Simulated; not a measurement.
## C$_{2}$HCl$_{2}$FGe: molecular dynamics

C$_{2}$HCl$_{2}$FGe, SMILES C#[C][Ge]([F])([Cl])[Cl], computed with RKS BLYP/def2-SVP.

The geometry comes from this level: PBE0-D4/def2-TZVP.

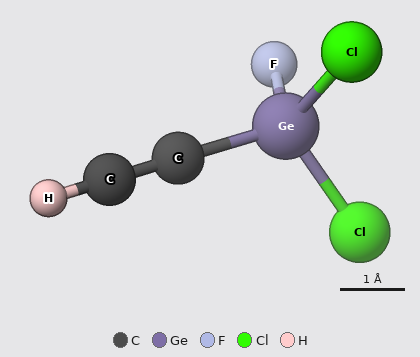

*The input geometry (ball-and-stick view, seen at a tilt). Sticks mark near contacts.*

Bond lengths as drawn: Cl–Ge 2.11 Å, C–C 1.20 Å, C–Ge 1.87 Å, C–H 1.07 Å and F–Ge 1.72 Å.

The input:
```yaml
crystal:
  periodic: [false, false, false]
  atoms:
    - {symbol: C, position_ang: [1.361330, -1.501519, 0.513218]}
    - {symbol: C, position_ang: [0.558865, -0.660593, 0.204699]}
    - {symbol: Ge, position_ang: [-0.668617, 0.669396, -0.267096]}
    - {symbol: F, position_ang: [-2.107572, -0.074762, -0.831187]}
    - {symbol: Cl, position_ang: [0.052272, 1.882845, -1.839135]}
    - {symbol: Cl, position_ang: [-1.204935, 1.867470, 1.388330]}
    - {symbol: H, position_ang: [2.069857, -2.250936, 0.785571]}
basis:
  gaussian: {orbitals: def2-SVP}
hamiltonian: {xc: {name: BLYP}}
md: {timestep: 0.5 fs, n_steps: 20, ensemble: nve, temperature: 1000, initial_velocities: maxwell_boltzmann, seed: 942}
```

Machine: 4 threads of Arm Neoverse V2, 23 GiB of memory available, shared host.

Run as:
```bash
dft run in.yaml --threads 4 --pin off --events-out ev --progress --plain --max-ram 10444MiB
```

Log:
```
Functional definition: BLYP
  name "BLYP"
  cite "Becke, Phys. Rev. A 38, 3098 (1988) doi:10.1103/PhysRevA.38.3098"
  cite "Lee, Yang & Parr, Phys. Rev. B 37, 785 (1988) doi:10.1103/PhysRevB.37.785"
  parameter beta = 0.0042
  parameter a = 0.04918
  parameter b = 0.132
  parameter c = 0.2533
  parameter d = 0.349
  exchange = b88_x(beta = beta)
  correlation = lyp_c(a = a, b = b, c = c, d = d)
1263 factors; their error is unknown
mean field evaluation 1: about -86345.3665 eV, gradient 6.2e1 eV
mean field evaluation 2: about -86319.7566 eV, gradient 1.3e2 eV
mean field evaluation 4: about -86352.7396 eV, gradient 1.9e1 eV
mean field evaluation 8: about -86353.6340 eV, gradient 2.9e-1 eV
mean field evaluation 16: about -86353.5606 eV, gradient 5.5e-4 eV
mean field -86353.56058345 eV, -3173.4348188961 hartree, gradient 1.7e-5 eV, S^2 0.000000; 0 other end points of the search recorded, 0 dependent functions left out
the calculation of the forces begins
reference -86353.56090971 eV, -3173.4348308861 hartree; 44, 44 occupied and 71, 71 virtual orbitals, 1263 factors
md step     0: t =     0.00 fs  T =  1000.0 K  F+E_penalty+E_count = -86353.56058345 eV  E_kin = 0.646300 eV  conserved = -86352.91428345 eV  (28 SCF iters)
these checks for a lower state are left out or cut short: starts, cluster_reference, orbital_swaps, neighbouring_geometries, increment
1263 factors; their error is unknown
mean field -86353.54247779 eV, -3173.4341535253 hartree, gradient 7.7e-5 eV, S^2 0.000000; 0 other end points of the search recorded, 0 dependent functions left out
[... from here on the field's lines of each further geometry are left out, up to the last ...]
md step     1: t =     0.50 fs  T =   972.2 K  F+E_penalty+E_count = -86353.54247779 eV  E_kin = 0.628305 eV  conserved = -86352.91417304 eV  (28 SCF iters)
md step     2: t =     1.00 fs  T =   943.3 K  F+E_penalty+E_count = -86353.52369427 eV  E_kin = 0.609637 eV  conserved = -86352.91405678 eV  (27 SCF iters)
md step     3: t =     1.50 fs  T =   916.2 K  F+E_penalty+E_count = -86353.50611438 eV  E_kin = 0.592162 eV  conserved = -86352.91395192 eV  (27 SCF iters)
md step     4: t =     2.00 fs  T =   893.6 K  F+E_penalty+E_count = -86353.49142702 eV  E_kin = 0.577547 eV  conserved = -86352.91387993 eV  (27 SCF iters)
md step     5: t =     2.50 fs  T =   877.2 K  F+E_penalty+E_count = -86353.48079495 eV  E_kin = 0.566936 eV  conserved = -86352.91385942 eV  (27 SCF iters)
md step     6: t =     3.00 fs  T =   867.5 K  F+E_penalty+E_count = -86353.47456368 eV  E_kin = 0.560665 eV  conserved = -86352.91389897 eV  (28 SCF iters)
md step     7: t =     3.50 fs  T =   863.6 K  F+E_penalty+E_count = -86353.47212675 eV  E_kin = 0.558134 eV  conserved = -86352.91399242 eV  (28 SCF iters)
md step     8: t =     4.00 fs  T =   863.2 K  F+E_penalty+E_count = -86353.47201944 eV  E_kin = 0.557900 eV  conserved = -86352.91411904 eV  (28 SCF iters)
md step     9: t =     4.50 fs  T =   863.4 K  F+E_penalty+E_count = -86353.47223399 eV  E_kin = 0.557984 eV  conserved = -86352.91424985 eV  (29 SCF iters)
md step    10: t =     5.00 fs  T =   860.8 K  F+E_penalty+E_count = -86353.47066956 eV  E_kin = 0.556314 eV  conserved = -86352.91435588 eV  (30 SCF iters)
md step    11: t =     5.50 fs  T =   852.8 K  F+E_penalty+E_count = -86353.46559353 eV  E_kin = 0.551178 eV  conserved = -86352.91441513 eV  (30 SCF iters)
md step    12: t =     6.00 fs  T =   838.0 K  F+E_penalty+E_count = -86353.45599809 eV  E_kin = 0.541582 eV  conserved = -86352.91441626 eV  (30 SCF iters)
md step    13: t =     6.50 fs  T =   816.1 K  F+E_penalty+E_count = -86353.44178119 eV  E_kin = 0.527420 eV  conserved = -86352.91436165 eV  (30 SCF iters)
md step    14: t =     7.00 fs  T =   788.3 K  F+E_penalty+E_count = -86353.42372430 eV  E_kin = 0.509460 eV  conserved = -86352.91426410 eV  (30 SCF iters)
md step    15: t =     7.50 fs  T =   756.9 K  F+E_penalty+E_count = -86353.40330025 eV  E_kin = 0.489156 eV  conserved = -86352.91414379 eV  (30 SCF iters)
md step    16: t =     8.00 fs  T =   724.7 K  F+E_penalty+E_count = -86353.38236736 eV  E_kin = 0.468346 eV  conserved = -86352.91402179 eV  (31 SCF iters)
md step    17: t =     8.50 fs  T =   694.6 K  F+E_penalty+E_count = -86353.36283222 eV  E_kin = 0.448915 eV  conserved = -86352.91391702 eV  (32 SCF iters)
md step    18: t =     9.00 fs  T =   669.2 K  F+E_penalty+E_count = -86353.34634804 eV  E_kin = 0.432506 eV  conserved = -86352.91384245 eV  (32 SCF iters)
md step    19: t =     9.50 fs  T =   650.3 K  F+E_penalty+E_count = -86353.33410287 eV  E_kin = 0.420299 eV  conserved = -86352.91380408 eV  (30 SCF iters)
the calculation of the forces begins
reference -86353.32704343 eV, -3173.4262364587 hartree; 44, 44 occupied and 71, 71 virtual orbitals, 1263 factors
1263 factors; their error is unknown
mean field -86353.32671636 eV, -3173.4262244390 hartree, gradient 1.3e-5 eV, S^2 0.000000; 1 other end points of the search recorded, 0 dependent functions left out
the calculation of the forces begins
reference -86353.32704343 eV, -3173.4262364587 hartree; 44, 44 occupied and 71, 71 virtual orbitals, 1263 factors
md step    20: t =    10.00 fs  T =   638.9 K  F+E_penalty+E_count = -86353.32671636 eV  E_kin = 0.412915 eV  conserved = -86352.91380181 eV  (30 SCF iters)
```

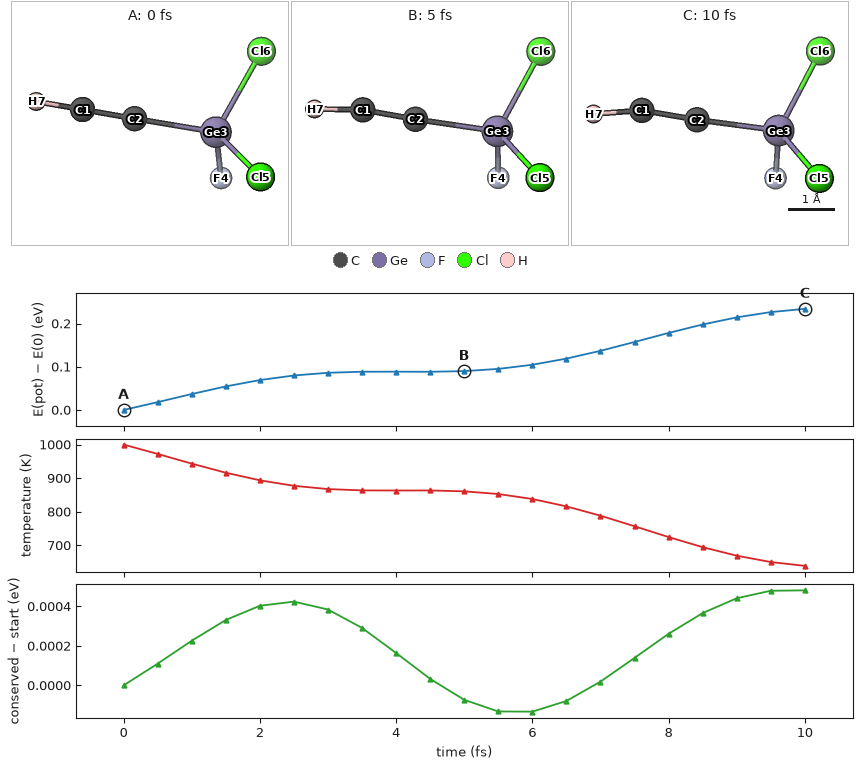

*Frames of the molecular dynamics (ball-and-stick, seen at a tilt) above the curves, on which the letters mark them.*

The trajectory kept here has 21 frames over 10 fs. The temperature starts at 1000 K, ranges from 639 to 1000 K and averages 754 K over the second half. The potential energy ends 0.234 eV above its first value. The conserved quantity stays within 0.00061 eV. After an unweighted best fit of the last frame on the first, the root-mean-square displacement is 0.11 Å.

```
Total energy: -86353.32704343 eV, -3173.4262364587 hartree
Atom 0 at     1.343817    -1.536021     0.498233 Å, force    -1.994355     1.846985    -1.240460 eV/Å
Atom 1 at     0.543125    -0.620242     0.163246 Å, force     2.392875    -2.461673     1.255881 eV/Å
Atom 2 at    -0.704873     0.720783    -0.241514 Å, force     1.834744    -0.783407    -1.232824 eV/Å
Atom 3 at    -2.025970    -0.173541    -0.826631 Å, force    -1.584282    -0.583380    -0.549683 eV/Å
Atom 4 at     0.090048     1.861027    -1.878350 Å, force    -0.008113     0.392389    -0.274904 eV/Å
Atom 5 at    -1.197404     1.840280     1.398170 Å, force    -0.710815     1.375635     1.788769 eV/Å
Atom 6 at     1.947091    -2.437968     0.562005 Å, force     0.069946     0.213451     0.253220 eV/Å
Dipole moment:     0.260167    -0.122103     0.215313 e Å
```

Trajectory as extended XYZ (Å, eV, eV/Å), 14 of the 21 frames kept, from step=0 to step=20:
```
7
Properties=species:S:1:pos:R:3:forces:R:3 step=0 time_fs=0.0 energy=-86353.56058 temperature=1000.0
C     1.3613   -1.5015    0.5132    1.2071  -1.2764   0.4640
C     0.5589   -0.6606    0.2047   -1.2289   1.2866  -0.4725
Ge   -0.6686    0.6694   -0.2671    0.4566  -0.1986   0.1769
F    -2.1076   -0.0748   -0.8312   -0.9274  -0.5094  -0.3636
Cl    0.0523    1.8828   -1.8391    0.3527   0.5550  -0.7421
Cl   -1.2049    1.8675    1.3883   -0.2440   0.5476   0.7897
H     2.0699   -2.2509    0.7856    0.3838  -0.4049   0.1476
7
Properties=species:S:1:pos:R:3:forces:R:3 step=2 time_fs=1.0 energy=-86353.52369 temperature=943.3
C     1.3546   -1.4988    0.5106    1.9490  -2.1394   0.6916
C     0.5616   -0.6616    0.2017   -1.9717   2.1271  -0.7202
Ge   -0.6731    0.6748   -0.2644    0.8413  -0.3174   0.1174
F    -2.0960   -0.0830   -0.8295   -1.1391  -0.5914  -0.4377
Cl    0.0558    1.8800   -1.8423    0.3255   0.5458  -0.7076
Cl   -1.2036    1.8636    1.3878   -0.2981   0.6493   0.9127
H     2.0533   -2.2715    0.7564    0.2931  -0.2740   0.1438
7
Properties=species:S:1:pos:R:3:forces:R:3 step=3 time_fs=1.5 energy=-86353.50611 temperature=916.2
C     1.3518   -1.4981    0.5095    2.2269  -2.4810   0.7674
C     0.5624   -0.6615    0.2000   -2.2087   2.4085  -0.7933
Ge   -0.6753    0.6775   -0.2631    1.0141  -0.3646   0.0781
F    -2.0904   -0.0872   -0.8287   -1.2374  -0.6298  -0.4724
Cl    0.0575    1.8787   -1.8440    0.3107   0.5405  -0.6888
Cl   -1.2030    1.8618    1.3877   -0.3252   0.7001   0.9743
H     2.0462   -2.2828    0.7423    0.2196  -0.1736   0.1348
7
Properties=species:S:1:pos:R:3:forces:R:3 step=5 time_fs=2.5 energy=-86353.48079 temperature=877.2
C     1.3476   -1.4981    0.5078    2.4615  -2.8330   0.7908
C     0.5626   -0.6598    0.1961   -2.3288   2.5961  -0.8041
Ge   -0.6796    0.6828   -0.2604    1.3124  -0.4323  -0.0207
F    -2.0798   -0.0960   -0.8273   -1.4150  -0.6986  -0.5353
Cl    0.0612    1.8761   -1.8475    0.2792   0.5284  -0.6488
Cl   -1.2019    1.8582    1.3875   -0.3795   0.8009   1.0966
H     2.0333   -2.3065    0.7151    0.0702   0.0385   0.1214
7
Properties=species:S:1:pos:R:3:forces:R:3 step=6 time_fs=3.0 energy=-86353.47456 temperature=867.5
C     1.3463   -1.4990    0.5071    2.3901  -2.8072   0.7287
C     0.5621   -0.6582    0.1940   -2.2008   2.4871  -0.7369
Ge   -0.6817    0.6855   -0.2590    1.4358  -0.4533  -0.0799
F    -2.0747   -0.1004   -0.8267   -1.4928  -0.7279  -0.5629
Cl    0.0630    1.8749   -1.8493    0.2624   0.5218  -0.6276
Cl   -1.2013    1.8565    1.3876   -0.4064   0.8506   1.1570
H     2.0272   -2.3183    0.7019    0.0117   0.1290   0.1216
7
Properties=species:S:1:pos:R:3:forces:R:3 step=8 time_fs=4.0 energy=-86353.47202 temperature=863.2
C     1.3449   -1.5024    0.5063    1.8836  -2.3497   0.4670
C     0.5596   -0.6535    0.1892   -1.6095   1.8991  -0.4717
Ge   -0.6857    0.6907   -0.2563    1.6301  -0.4739  -0.2163
F    -2.0651   -0.1097   -0.8257   -1.6233  -0.7742  -0.6089
Cl    0.0667    1.8725   -1.8530    0.2273   0.5074  -0.5832
Cl   -1.2003    1.8533    1.3879   -0.4596   0.9477   1.2747
H     2.0150   -2.3409    0.6765   -0.0486   0.2436   0.1385
7
Properties=species:S:1:pos:R:3:forces:R:3 step=9 time_fs=4.5 energy=-86353.47223 temperature=863.4
C     1.3449   -1.5048    0.5060    1.4839  -1.9502   0.2830
C     0.5579   -0.6505    0.1866   -1.1855   1.4599  -0.2888
Ge   -0.6876    0.6933   -0.2550    1.7018  -0.4765  -0.2924
F    -2.0606   -0.1145   -0.8253   -1.6749  -0.7903  -0.6267
Cl    0.0686    1.8714   -1.8550    0.2089   0.4997  -0.5601
Cl   -1.1999    1.8518    1.3882   -0.4856   0.9948   1.3316
H     2.0087   -2.3514    0.6642   -0.0486   0.2626   0.1535
7
Properties=species:S:1:pos:R:3:forces:R:3 step=11 time_fs=5.5 energy=-86353.46559 temperature=852.8
C     1.3455   -1.5108    0.5056    0.5236  -0.9448  -0.1365
C     0.5538   -0.6438    0.1814   -0.2098   0.4265   0.1264
Ge   -0.6913    0.6984   -0.2523    1.7994  -0.4756  -0.4569
F    -2.0523   -0.1243   -0.8248   -1.7486  -0.8063  -0.6507
Cl    0.0724    1.8692   -1.8589    0.1711   0.4833  -0.5123
Cl   -1.1991    1.8490    1.3891   -0.5360   1.0847   1.4401
H     1.9959   -2.3704    0.6409    0.0003   0.2322   0.1898
7
Properties=species:S:1:pos:R:3:forces:R:3 step=12 time_fs=6.0 energy=-86353.45600 temperature=838.0
C     1.3460   -1.5141    0.5054    0.0211  -0.4017  -0.3491
C     0.5516   -0.6403    0.1788    0.2893  -0.1110   0.3379
Ge   -0.6930    0.7010   -0.2510    1.8284  -0.4766  -0.5436
F    -2.0485   -0.1294   -0.8247   -1.7702  -0.8057  -0.6566
Cl    0.0744    1.8682   -1.8610    0.1517   0.4746  -0.4877
Cl   -1.1987    1.8477    1.3896   -0.5601   1.1272   1.4913
H     1.9894   -2.3791    0.6299    0.0398   0.1932   0.2078
7
Properties=species:S:1:pos:R:3:forces:R:3 step=14 time_fs=7.0 energy=-86353.42372 temperature=788.3
C     1.3470   -1.5208    0.5047   -0.8994   0.6165  -0.7328
C     0.5476   -0.6334    0.1738    1.1994  -1.1048   0.7236
Ge   -0.6964    0.7060   -0.2485    1.8564  -0.4930  -0.7215
F    -2.0415   -0.1399   -0.8247   -1.7822  -0.7864  -0.6554
Cl    0.0783    1.8662   -1.8652    0.1122   0.4562  -0.4370
Cl   -1.1981    1.8453    1.3911   -0.6056   1.2059   1.5858
H     1.9769   -2.3951    0.6094    0.1193   0.1056   0.2371
7
Properties=species:S:1:pos:R:3:forces:R:3 step=15 time_fs=7.5 energy=-86353.40330 temperature=756.9
C     1.3473   -1.5241    0.5041   -1.2778   1.0429  -0.8905
C     0.5459   -0.6303    0.1715    1.5779  -1.5242   0.8851
Ge   -0.6979    0.7086   -0.2472    1.8593  -0.5127  -0.8109
F    -2.0384   -0.1452   -0.8248   -1.7728  -0.7675  -0.6482
Cl    0.0802    1.8653   -1.8673    0.0922   0.4464  -0.4110
Cl   -1.1979    1.8443    1.3920   -0.6267   1.2416   1.6287
H     1.9710   -2.4027    0.6000    0.1478   0.0736   0.2469
7
Properties=species:S:1:pos:R:3:forces:R:3 step=17 time_fs=8.5 energy=-86353.36283 temperature=694.6
C     1.3470   -1.5299    0.5024   -1.8085   1.6466  -1.1200
C     0.5435   -0.6249    0.1675    2.1313  -2.1476   1.1249
Ge   -0.7009    0.7135   -0.2448    1.8529  -0.5838  -0.9868
F    -2.0328   -0.1563   -0.8253   -1.7243  -0.7113  -0.6210
Cl    0.0841    1.8635   -1.8716    0.0520   0.4258  -0.3577
Cl   -1.1976    1.8424    1.3941   -0.6649   1.3047   1.7044
H     1.9604   -2.4174    0.5830    0.1615   0.0655   0.2562
7
Properties=species:S:1:pos:R:3:forces:R:3 step=18 time_fs=9.0 energy=-86353.34635 temperature=669.2
C     1.3463   -1.5323    0.5013   -1.9508   1.8077  -1.1896
C     0.5429   -0.6229    0.1659    2.2958  -2.3380   1.1995
Ge   -0.7023    0.7160   -0.2437    1.8468  -0.6375  -1.0717
F    -2.0303   -0.1620   -0.8257   -1.6861  -0.6742  -0.6011
Cl    0.0861    1.8626   -1.8739    0.0319   0.4150  -0.3305
Cl   -1.1975    1.8416    1.3954   -0.6818   1.3317   1.7366
H     1.9556   -2.4245    0.5754    0.1442   0.0953   0.2567
7
Properties=species:S:1:pos:R:3:forces:R:3 step=20 time_fs=10.0 energy=-86353.32672 temperature=638.9
C     1.3438   -1.5360    0.4982   -1.9944   1.8470  -1.2405
C     0.5431   -0.6202    0.1632    2.3929  -2.4617   1.2559
Ge   -0.7049    0.7208   -0.2415    1.8347  -0.7834  -1.2328
F    -2.0260   -0.1735   -0.8266   -1.5843  -0.5834  -0.5497
Cl    0.0900    1.8610   -1.8783   -0.0081   0.3924  -0.2749
Cl   -1.1974    1.8403    1.3982   -0.7108   1.3756   1.7888
H     1.9471   -2.4380    0.5620    0.0699   0.2135   0.2532
```

Summary:

- outcome: finished
- mean temperature over the second half: 754 K
- trajectory: 20 steps, 10 fs
- ensemble: nve
- temperature in the input: 1000 K
- time step: 0.5 fs
- potential energy (last step): −86353.3270 eV
- SCF solution under orbital rotations (last step): stable
- largest force (length of the vector) (last step): 3.656 eV/Å
- dipole moment (last step): 1.72 D
- wall time: 27 s (CPU time 100 s)
- peak memory: 0.45 GiB

Notes:

So short a trajectory is not equilibrated.
